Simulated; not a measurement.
**Charge state −2 of Cr_Si in SiO2 (P3_121)**

Wanted: the geometry of Cr_Si at charge −2 in SiO2 (P3_121), and the states that it brings. We take a cell of 72 host atoms with 1 Si taken out and 1 Cr put in.

Method: plane-wave PAW DFT, r2SCAN; relaxation and single points of a defect supercell at fixed charge in a uniform background.

## Step 1: The structure

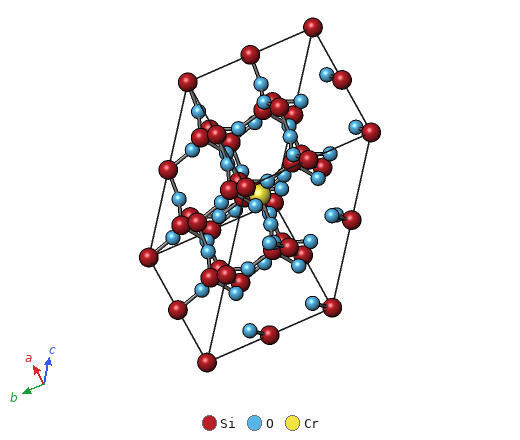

The cell as given, from a free direction (silicon red, oxygen blue, chromium yellow). Bonds to atoms that aren't drawn are left out. Some periodic images of atoms are drawn too.

The cell holds 72 atoms: 23 Si, 48 O and 1 Cr. Cell: a = 9.842 Å, b = 9.842 Å, c = 10.833 Å, α = 90.0°, β = 90.0°, γ = 120.0°. It derives from SiO2 (space group P3_121). Nearest the centre at fractional (0.266, 0.266, 0.500): Cr10 at 0.00 Å, O9 at 1.61 Å, O14 at 1.61 Å, O16 at 1.62 Å, O4 at 1.62 Å, Si30 at 3.06 Å, Si38 at 3.06 Å, Si12 at 3.06 Å. The cell carries charge −2.

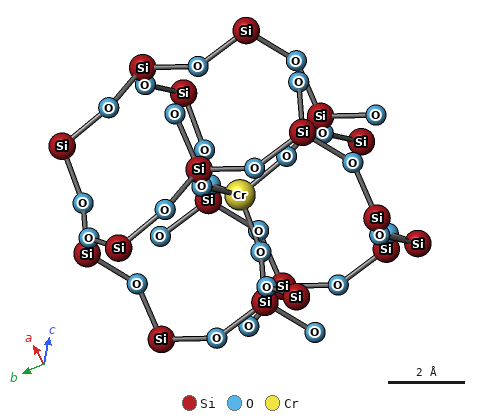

The atoms within 5 Å of the centre.

The host's dielectric constants go in as inputs: (2.49, 2.49, 2.52) for the electrons alone, (4.64, 4.64, 4.86) with the ions, computed on the host (DFPT, PBEsol, on the r2SCAN cell), and a cell off the functional's own equilibrium shifts the ionic part.

The cell's shortest repeat is 9.8 Å.

The total moment is held at 2 μB.

## Step 2: Relaxing the atoms, r2SCAN

Each atom starts 0.05 Å or so off its site in a random direction: a symmetric start keeps its symmetry, and would miss off-centre moves and Jahn–Teller distortions. Forces are taken at one point at (¼, ¼, ¼). The cell holds 2 electrons more than the neutral one, with a uniform background that keeps it neutral on the whole. The moment is locked at 2 μB to get this spin state; other moments, where tried, are runs of their own.

qm2_M2.relax/input.yaml reads:

```yaml
crystal:
  lattice:
    - [9.84220413, 0.0, 0.0]
    - [-4.92110207, 8.52359881, 0.0]
    - [0.0, 0.0, 10.83306953]
  atoms:
    - { symbol: Si, position: [0.26551436, 0.26551436, 0.0] }
    - { symbol: Si, position: [0.0, 0.23448564, 0.33333333] }
    - { symbol: Si, position: [0.23448564, 0.0, 0.16666667] }
    - { symbol: O, position: [0.13451903, 0.2066065, 0.39229212] }
    - { symbol: O, position: [0.2933935, 0.42791253, 0.05895878] }
    - { symbol: O, position: [0.07208747, 0.36548097, 0.22562545] }
    - { symbol: O, position: [0.2066065, 0.13451903, 0.10770788] }
    - { symbol: O, position: [0.36548097, 0.07208747, 0.27437455] }
    - { symbol: O, position: [0.42791253, 0.2933935, 0.44104122] }
    - { symbol: Cr, position: [0.26551436, 0.26551436, 0.5], spin: 2.0 }
    - { symbol: Si, position: [0.0, 0.23448564, 0.83333333] }
    - { symbol: Si, position: [0.23448564, 0.0, 0.66666667] }
    - { symbol: O, position: [0.13451903, 0.2066065, 0.89229212] }
    - { symbol: O, position: [0.2933935, 0.42791253, 0.55895878] }
    - { symbol: O, position: [0.07208747, 0.36548097, 0.72562545] }
    - { symbol: O, position: [0.2066065, 0.13451903, 0.60770788] }
    - { symbol: O, position: [0.36548097, 0.07208747, 0.77437455] }
    - { symbol: O, position: [0.42791253, 0.2933935, 0.94104122] }
    - { symbol: Si, position: [0.26551436, 0.76551436, 0.0] }
    - { symbol: Si, position: [0.0, 0.73448564, 0.33333333] }
    - { symbol: Si, position: [0.23448564, 0.5, 0.16666667] }
    - { symbol: O, position: [0.13451903, 0.7066065, 0.39229212] }
    - { symbol: O, position: [0.2933935, 0.92791253, 0.05895878] }
    - { symbol: O, position: [0.07208747, 0.86548097, 0.22562545] }
    - { symbol: O, position: [0.2066065, 0.63451903, 0.10770788] }
    - { symbol: O, position: [0.36548097, 0.57208747, 0.27437455] }
    - { symbol: O, position: [0.42791253, 0.7933935, 0.44104122] }
    - { symbol: Si, position: [0.26551436, 0.76551436, 0.5] }
    - { symbol: Si, position: [0.0, 0.73448564, 0.83333333] }
    - { symbol: Si, position: [0.23448564, 0.5, 0.66666667] }
    - { symbol: O, position: [0.13451903, 0.7066065, 0.89229212] }
    - { symbol: O, position: [0.2933935, 0.92791253, 0.55895878] }
    - { symbol: O, position: [0.07208747, 0.86548097, 0.72562545] }
    - { symbol: O, position: [0.2066065, 0.63451903, 0.60770788] }
    - { symbol: O, position: [0.36548097, 0.57208747, 0.77437455] }
    - { symbol: O, position: [0.42791253, 0.7933935, 0.94104122] }
    - { symbol: Si, position: [0.76551436, 0.26551436, 0.0] }
    - { symbol: Si, position: [0.5, 0.23448564, 0.33333333] }
    - { symbol: Si, position: [0.73448564, 0.0, 0.16666667] }
    - { symbol: O, position: [0.63451903, 0.2066065, 0.39229212] }
    - { symbol: O, position: [0.7933935, 0.42791253, 0.05895878] }
    - { symbol: O, position: [0.57208747, 0.36548097, 0.22562545] }
    - { symbol: O, position: [0.7066065, 0.13451903, 0.10770788] }
    - { symbol: O, position: [0.86548097, 0.07208747, 0.27437455] }
    - { symbol: O, position: [0.92791253, 0.2933935, 0.44104122] }
    - { symbol: Si, position: [0.76551436, 0.26551436, 0.5] }
    - { symbol: Si, position: [0.5, 0.23448564, 0.83333333] }
    - { symbol: Si, position: [0.73448564, 0.0, 0.66666667] }
    - { symbol: O, position: [0.63451903, 0.2066065, 0.89229212] }
    - { symbol: O, position: [0.7933935, 0.42791253, 0.55895878] }
    - { symbol: O, position: [0.57208747, 0.36548097, 0.72562545] }
    - { symbol: O, position: [0.7066065, 0.13451903, 0.60770788] }
    - { symbol: O, position: [0.86548097, 0.07208747, 0.77437455] }
    - { symbol: O, position: [0.92791253, 0.2933935, 0.94104122] }
    - { symbol: Si, position: [0.76551436, 0.76551436, 0.0] }
    - { symbol: Si, position: [0.5, 0.73448564, 0.33333333] }
    - { symbol: Si, position: [0.73448564, 0.5, 0.16666667] }
    - { symbol: O, position: [0.63451903, 0.7066065, 0.39229212] }
    - { symbol: O, position: [0.7933935, 0.92791253, 0.05895878] }
    - { symbol: O, position: [0.57208747, 0.86548097, 0.22562545] }
    - { symbol: O, position: [0.7066065, 0.63451903, 0.10770788] }
    - { symbol: O, position: [0.86548097, 0.57208747, 0.27437455] }
    - { symbol: O, position: [0.92791253, 0.7933935, 0.44104122] }
    - { symbol: Si, position: [0.76551436, 0.76551436, 0.5] }
    - { symbol: Si, position: [0.5, 0.73448564, 0.83333333] }
    - { symbol: Si, position: [0.73448564, 0.5, 0.66666667] }
    - { symbol: O, position: [0.63451903, 0.7066065, 0.89229212] }
    - { symbol: O, position: [0.7933935, 0.92791253, 0.55895878] }
    - { symbol: O, position: [0.57208747, 0.86548097, 0.72562545] }
    - { symbol: O, position: [0.7066065, 0.63451903, 0.60770788] }
    - { symbol: O, position: [0.86548097, 0.57208747, 0.77437455] }
    - { symbol: O, position: [0.92791253, 0.7933935, 0.94104122] }
  host:
    repeats: [2, 2, 2]
    atoms:
      - { symbol: Si, position: [0.53102872, 0.53102872, 0.0] }
      - { symbol: Si, position: [0.0, 0.46897128, 0.66666667] }
      # ... 7 more atoms of the perfect host
total_charge: -2
basis:
  ecutwfc: 500
  xc_grid: 2
hamiltonian:
  xc: r2scan
  pseudopotentials: { kind: paw, paw: { folder: soft_1 } }
kpoints:
  mp_grid: { grid: [1, 1, 1], shift: [0.25, 0.25, 0.25] }
magnetization:
  spin_polarized: true
  initial_magnetization: 2
  spin_locking: { lock_magnetization: hard }
scf:
  occupations: { method: fixed }
  max_iter: 80
output:
  forces: true
  charged_corrections:
    epsilon: [2.49, 2.49, 2.52]
    static_epsilon: [4.64, 4.64, 4.86]
    defect_position: [0.265514, 0.265514, 0.5]
relax:
  f_tol: 0.02
  max_steps: 80
  random_displacement: { amplitude: 0.05, seed: 2075 }
checkpoint:
  write: "../qm2_M2.relax.run"
  compress: false
  write_wavefunctions: true
  write_every: 100000
```

Started as:

```sh
dft run input.yaml --threads 4 --pin off --max-ram 15073MiB --backend cpu --events-out ev --progress --plain --runs-dir out
```

Numbers of over 12 decimals in the logs are rounded to 6 here.

The program printed:

```text
[... repeated set-up lines and file paths are left out, and long positions are rounded to six places ...]
Warning: This run holds its total moment fixed (magnetization.spin_locking.lock_magnetization: hard) and mixes its density by anderson or broyden (scf.mixing.algorithm, typed or taken by auto). [...]
Engine: dft, aarch64-unknown-linux-gnu
Pseudopotentials: kind: paw
Pseudopotential: Si, paw, valence charge 4, recommended cutoff 500 eV (meta_gga), soft_1/Si.paw
Pseudopotential: O, paw, valence charge 6, recommended cutoff 500 eV (meta_gga), soft_1/O.paw
Pseudopotential: Cr, paw, valence charge 14, recommended cutoff 500 eV (meta_gga), soft_1/Cr.paw
Functional definition: r2SCAN
  parameter k0 = 0.174
  parameter k1 = 0.065
  parameter a1 = 4.9479
  exchange = r2scan_x(k0 = k0, k1 = k1, a1 = a1)
  correlation = r2scan_c
Crystal: 72 atoms, lattice volume = 908.797 Å³
Basis set: ecut = 500 eV, 23025 PW (Γ), exchange–correlation on 144×144×160 points (8 copies of the dense FFT grid, shifted against one another)
Bands: 271, of which v1, the nominal top of the filled ones, is band 198 counted from 1 (197 counted from 0)
Symmetry: 1 space group operations
k-points: 1
Non-local potential: Si, projectors of the file, l = 0: 2, l = 1: 2, l = 2: 1
Non-local potential: O, projectors of the file, l = 0: 2, l = 1: 2, l = 2: 1
Non-local potential: Cr, projectors of the file, l = 0: 3, l = 1: 2, l = 2: 3, l = 3: 1
PAW form: soft (Blöchl's): semilocal exchange-correlation on the pseudo side does not see the compensation charge
PAW frozen core: Si, regenerated for the run's functional (the file was generated under x = pbe(κ = 0.804, μ = 0.219515), c = pbe(β = 0.066725))
PAW frozen core: O, regenerated for the run's functional (the file was generated under x = pbe(κ = 0.804, μ = 0.219515), c = pbe(β = 0.066725))
PAW frozen core: Cr, regenerated for the run's functional (the file was generated under x = pbe(κ = 0.804, μ = 0.219515), c = pbe(β = 0.066725))
PAW one-centre angular grid: Si, 302 points (default); XC on 160 Gauss nodes
PAW one-centre angular grid: O, 302 points (default); XC on 160 Gauss nodes
PAW one-centre angular grid: Cr, 590 points (default); XC on 160 Gauss nodes
Initial density: superposition of atomic densities (chi_scale 0.1, normalization cell, long waves kept (reshape's long-wave potential 0.45 eV rms))
Starting moments: Σ|m| = 2 μB on 1 of 72 sites
Initial wavefunctions: pseudopotential atomic-orbital guess
Functional: x = r2scan, c = r2scan; τ floored in thin density (d = 2e-4 eV/Å³)
SCF iter   1: F=—  HF=-45470.936935 eV  |F-HF|=—  |Δ(HF+E_count)|=         —  Δρ=6.46e-2 (↑6.37e-2 ↓6.46e-2)  dr2=1.65e2  dr2_τ=3.90e0  dr2_m=3.57e-1  M=2.000 μB ∫|m|=2.072 μB  β_m=1.20  ethr=3.10e-3  ⟨swp⟩=4.0  Hψ=1756  notcnv=0  defer=140
preconditioner: auto → Resta (q_TF=auto, 2.376 Å⁻¹)  ε∞=2.7  [insulator: Δε(μ)=0.048 eV  Ē_g=18.697 eV  n_scr=212 (ndim 8)  ℏωp=24.3 eV  f_vac=0.005  ε∞_Penn≈2.7]
spin=Collinear: Resta preconditioning applied to the charge; magnetization (m = ρ↑ − ρ↓) channel mixes plain (no charge-response kernel on spin).
SCF iter   2: F=—  HF=-45440.022450 eV  |F-HF|=—  |Δ(HF+E_count)|=    3.09e1  Δρ=3.20e-2 (↑3.19e-2 ↓3.20e-2)  dr2=4.24e1  dr2_τ=3.75e-1  dr2_m=3.59e-2  M=2.000 μB ∫|m|=2.152 μB  β_m=1.20  ethr=3.10e-3  ⟨swp⟩=4.0  Hψ=986  notcnv=0  defer=138  κ⁻¹=1.0e0(r=1)
SCF iter   3: F=—  HF=-45441.084832 eV  |F-HF|=—  |Δ(HF+E_count)|=    1.06e0  Δρ=3.90e-2 (↑3.90e-2 ↓2.40e-2)  dr2=4.48e1  dr2_τ=2.96e-1  dr2_m=8.61e-1  M=2.000 μB ∫|m|=2.188 μB  β_m=1.20  ethr=3.10e-3  ⟨swp⟩=3.0  Hψ=929  notcnv=0  defer=140  κ⁻¹=1.0e-1(r=2)
SCF iter   4: F=—  HF=-45438.511146 eV  |F-HF|=—  |Δ(HF+E_count)|=    2.57e0  Δρ=2.17e-2 (↑1.80e-2 ↓2.17e-2)  dr2=1.07e1  dr2_τ=1.35e-1  dr2_m=3.97e-1  M=2.000 μB ∫|m|=2.155 μB  β_m=1.20  ethr=3.10e-3  ⟨swp⟩=2.0  Hψ=768  notcnv=0  defer=139  κ⁻¹=1.7e-2(r=3)
SCF iter   5: F=—  HF=-45437.978614 eV  |F-HF|=—  |Δ(HF+E_count)|=   5.33e-1  Δρ=1.58e-2 (↑1.58e-2 ↓1.18e-2)  dr2=3.14e0  dr2_τ=6.24e-2  dr2_m=4.85e-1  M=2.000 μB ∫|m|=3.799 μB  β_m=1.20  ethr=2.69e-3  ⟨swp⟩=4.0  Hψ=1184  notcnv=0  defer=137  κ⁻¹=1.4e-2(r=4)
SCF iter   6: F=—  HF=-45439.105057 eV  |F-HF|=—  |Δ(HF+E_count)|=    1.13e0  Δρ=9.43e-3 (↑9.43e-3 ↓8.29e-3)  dr2=1.90e0  dr2_τ=2.80e-2  dr2_m=3.68e-2  M=2.000 μB ∫|m|=3.859 μB  β_m=1.20  ethr=7.92e-4  ⟨swp⟩=2.0  Hψ=1168  notcnv=0  defer=140  κ⁻¹=2.2e-3(r=5)
SCF iter   7: F=—  HF=-45439.494142 eV  |F-HF|=—  |Δ(HF+E_count)|=   3.89e-1  Δρ=5.98e-3 (↑5.98e-3 ↓3.12e-3)  dr2=6.10e-1  dr2_τ=7.67e-3  dr2_m=6.10e-2  M=2.000 μB ∫|m|=3.844 μB  β_m=1.20  ethr=4.81e-4  ⟨swp⟩=3.0  Hψ=890  notcnv=0  defer=142  κ⁻¹=7.6e-4(r=6)
SCF iter   8: F=—  HF=-45439.513639 eV  |F-HF|=—  |Δ(HF+E_count)|=   1.95e-2  Δρ=3.34e-3 (↑3.34e-3 ↓1.36e-3)  dr2=1.60e-1  dr2_τ=2.40e-3  dr2_m=2.52e-2  M=2.000 μB ∫|m|=3.806 μB  β_m=1.20  ethr=1.54e-4  ⟨swp⟩=3.0  Hψ=815  notcnv=0  defer=142  κ⁻¹=1.4e-4(r=7)
SCF iter   9: F=—  HF=-45439.537761 eV  |F-HF|=—  |Δ(HF+E_count)|=   2.41e-2  Δρ=1.43e-3 (↑1.43e-3 ↓9.14e-4)  dr2=3.25e-2  dr2_τ=4.51e-4  dr2_m=1.45e-3  M=2.000 μB ∫|m|=3.686 μB  β_m=1.20  ethr=4.05e-5  ⟨swp⟩=2.0  Hψ=964  notcnv=0  defer=142  κ⁻¹=1.6e-5(r=8)
[...]
relax step  16: F+E_penalty+E_count = -45447.82875885 eV  Δ(F+E_penalty+E_count) = -1.689e-4 eV  max|allowed force component| = 2.258e-2 eV/Å  Δτ_max = 0.0046 Å  (8 SCF iters, accepted)
[...]
relax step  17: F+E_penalty+E_count = -45447.82885333 eV  Δ(F+E_penalty+E_count) = -9.447e-5 eV  max|allowed force component| = 5.973e-3 eV/Å  Δτ_max = 0.0023 Å  (6 SCF iters, accepted)
NSCF: frozen V_eff on 1 k-points
the band table was solved once a step of the walk had ended and its energy, with any forces and stress, was formed, with the checks that follow a solve (2921 applications of the Hamiltonian). They found nothing against the state; [...]
iter 1 solved again at ethr=2.50e-11 eV; its pass at ethr=3.10e-3 eV (dr2=9.89e-8 eV) is discarded
SCF iter   1: F=—  HF=-45447.828853 eV  |F-HF|=—  |Δ(HF+E_count)|=         —  Δρ=2.24e-6 (↑2.24e-6 ↓2.15e-6)  dr2=9.91e-8  dr2_τ=2.08e-9  dr2_m=1.59e-9  M=2.000 μB ∫|m|=2.678 μB  β_m=1.20  ethr=2.50e-11  ⟨swp⟩=1.0  Hψ=1506  notcnv=0
SCF iter   2: F=-45447.828853 eV  HF=-45447.828853 eV  |F-HF|=4.84e-8  |Δ(HF+E_count)|=   3.04e-8  Δρ=1.56e-6 (↑1.56e-6 ↓1.53e-6)  dr2=5.30e-8  dr2_τ=9.49e-10  dr2_m=3.02e-10  M=2.000 μB ∫|m|=2.678 μB  ethr=2.50e-11  ⟨swp⟩=3.0  Hψ=1246  notcnv=0
SCF 18 converged in 2 iterations: F = -45447.828853 eV  dr2 = 5.30e-8
NSCF: frozen V_eff on 1 k-points
the band table was solved once a step of the walk had ended and its energy, with any forces and stress, was formed, with the checks that follow a solve (1887 applications of the Hamiltonian). They found nothing against the state; [...]
SCF converged after 2 iterations
Stability not checked: this state was not tested for a lower state beside it, because the mixer in use, unlike msr1, does not test its closes by its own steps (another_mixer; see scf.mixing.algorithm and scf.lower_state_search)
Magnetization: 2.0000 μB (199.0000 up, 197.0000 down)
Absolute magnetization: 2.8323 μB (∫|ρ↑−ρ↓|, with the PAW one-centre terms)
Spin contamination: 0.9510 ħ² per cell (⟨S²⟩ above its minimum at these occupations)
Per-site moments (μB) at R_I (Å): [(-2.2714969890899066e-7, 0.663863), (0.00175853, 0.645670), (8.967809668905922e-5, 0.661063), [... 69 left out ...]
Free energy (F): -45447.828853 eV
Harris-Foulkes:  -45447.828853 eV  (|F-HF|=4.84e-8)
Internal energy: -45447.828853 eV  (E = F + TS)
E sigma→0 (E₀):  -45447.828853 eV
Fermi energy:    8.461146 (↑ 7.404755, ↓ 8.461146) eV
--- Per-component energies (eV) ---
  E_band       = -2181.863223
  E_kinetic    = 9679.949297
  E_local      = -25618.041090  (includes V_loc(G=0)·N_el)
  E_nonlocal   = 3029.207727
  E_hartree    = 9621.664622
  E_xc         = -4795.936954
  E_vxc        = -6356.358635  (∫ρ·V_xc dr)
  E_paw        = -21121.129385  (= ΣΔE_a)
  E_vpaw       = -2558.510220  (= ΣTr[D̂ρ^β])
  E_aug_tail   = 0.013802  (compensation charges beyond the density's cutoff)
  E_vtau       = 398.547331  (kinetic-family band-sum trace: ∫τ·v_τ [+ j·A + Jᵃ·Aᵃ] dr)
  E_ewald      = -16239.993410
  E_core_change = -3.563462  (= ΣΔE_core)
  E_smearing   = -0.000000  (= −TS)
  E_closure    = -0.000000  (closes the sum)
  E_deformation_potential = -23.870562  (in the stress; not in F)
  Σ components = -45447.828853   (vs F -45447.828853, Δ=0.00e0)
--- Forces (eV/Å), atoms counted from 1 ---
  atom   1  Si    -0.00260195    -0.00087425     0.00116987
  atom   2  Si     0.00274002     0.00272684    -0.00034125
  [... 1 atom left out ...]
  atom   4  O     -0.00339032    -0.00013805    -0.00498407
  [... 4 atoms left out ...]
  atom   9  O      0.00047616     0.00119018     0.00360861
  atom  10  Cr    -0.00319033     0.00395554     0.00377815
  [... 1 atom left out ...]
  atom  12  Si     0.00288084    -0.00593301     0.00186145
  [... 1 atom left out ...]
  atom  14  O     -0.00147485     0.00008099     0.00099329
  [... 1 atom left out ...]
  atom  16  O     -0.00207290     0.00225734    -0.00053903
  [... 13 atoms left out ...]
  atom  30  Si     0.00171541    -0.00163982    -0.00316062
  [... 1 atom left out ...]
  atom  32  O      0.00162159    -0.00077295    -0.00076078
  [... 5 atoms left out ...]
  atom  38  Si     0.00517018     0.00010934    -0.00366971
  [... 34 atoms left out ...]
  max |Σ_I F_I| component: 3.04e-3 eV/Å
--- Charged-cell corrections in eV (Makov–Payne, q = -2.000 e, ε = [4.640, 4.640, 4.860]) ---
  F (periodic)     = -45447.828853  (uncorrected; the corrections below are reported, never added to it)
  E_corr1          = +1.791898  (monopole, q²α_M/2ε̄L, of the cell on which ε is isotropic)
  F Makov-Payne    = -45446.036955  (F + E_corr1; no measured alignment; for a localised charge, not one spread in a band: unchecked)
  no potential alignment in this run, which stands beside a crystal: run the host's input off dft write-host-input, and read the two finished runs by dft place-levels (neither reads a slab, a wire or a sheet, whose cell leaves a vacuum)
--- Band table (eV) ---
  k-point 0 ↑: bands = ["-66.7905", "-37.6854", "-37.2738", "-36.3505", [... 263 left out ...] "14.8788", "14.9696", "15.0258", "15.0830"]
  k-point 0 ↓: bands = ["-64.3852", "-34.8595", "-34.7053", "-34.4469", [... 263 left out ...] "14.8844", "14.9839", "15.0424", "15.0960"]
--- Relaxed structure (17 steps of the walk, 15 accepted, 0 SCFs on fresh bases) ---
  F+E_penalty+E_count = -45447.82885333 eV   max|allowed force component| = 5.973e-3 eV/Å
  atoms:
    - { symbol: Si, position: [0.270977, 0.271047, 0.000341] }
    - { symbol: Si, position: [0.018739, 0.229245, 0.325917] }
    [... 1 atom left out ...]
    - { symbol: O, position: [0.166803, 0.213754, 0.352182] }
    [... 4 atoms left out ...]
    - { symbol: O, position: [0.468400, 0.253615, 0.465032] }
    - { symbol: Cr, position: [0.305255, 0.304041, 0.494088] }
    [... 1 atom left out ...]
    - { symbol: Si, position: [0.229383, 0.019768, 0.674915] }
    [... 1 atom left out ...]
    - { symbol: O, position: [0.265759, 0.470595, 0.537644] }
    [... 1 atom left out ...]
    - { symbol: O, position: [0.218860, 0.170385, 0.649414] }
    [... 13 atoms left out ...]
    - { symbol: Si, position: [0.222726, 0.517122, 0.662754] }
    [... 1 atom left out ...]
    - { symbol: O, position: [0.270713, 0.943034, 0.556266] }
    [... 5 atoms left out ...]
    - { symbol: Si, position: [0.519247, 0.220524, 0.337721] }
    [... 34 atoms left out ...]
```

Wall time 15 min (4 threads of Arm Neoverse V2, shared host); peak memory 3.7 GiB; 60 min of CPU time.

(Part 1 of 2 ends here.)

[Logs are printed without paths, hosts, clocks, repeated set-up lines and the standing remarks that a program may print on its own settings, such as how far it seeks lower states.]

[Hosts, paths, dates, database ids (printed as entryN), source tags and the programs' standing remarks are cut or masked in the printed files.]

[A defect's name tells the site on which it was built; relaxed atoms can leave that site.]

[For some hosts the program warned that the k-mesh of the response run may be too coarse for force constants and the static dielectric constant; such warnings are not shown here.]
